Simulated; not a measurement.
# The crystal structure of Sr₇Ag₃

Sr₇Ag₃ in the hexagonal space group P6₃mc, a = 11.352 Å and c = 7.300 Å. The picture shows the structure after relaxing cell and atoms with r²SCAN.

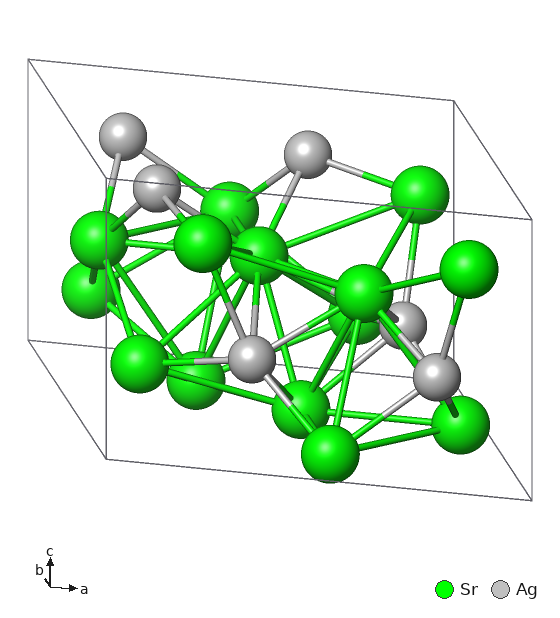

Thin lines mark the conventional cell.

Of the 14 Sr atoms in the cell, 2 have twelve Sr and three Ag neighbours, three at 3.25 Å and twelve at 4.10–4.49 Å. 6 have three Ag neighbours, 3.31–3.32 Å away. The other 6 have 11 Sr and four Ag neighbours, two at 3.32 Å and 13 at 4.00–4.49 Å. Each Ag has six Sr neighbours, 3.25–3.32 Å away, at the corners of a trigonal prism.

With 2 formula units in a cell of 814.7 Å³ the density is 3.82 g/cm³. Whether Sr₇Ag₃ takes this structure at room conditions isn't tested here.

Run time: 5 min on 4 threads of Arm Neoverse V2, shared host (cell relaxation, r2SCAN, Sr7Ag3, 20 atoms, k-mesh 4×4×6, cutoff 500 eV).
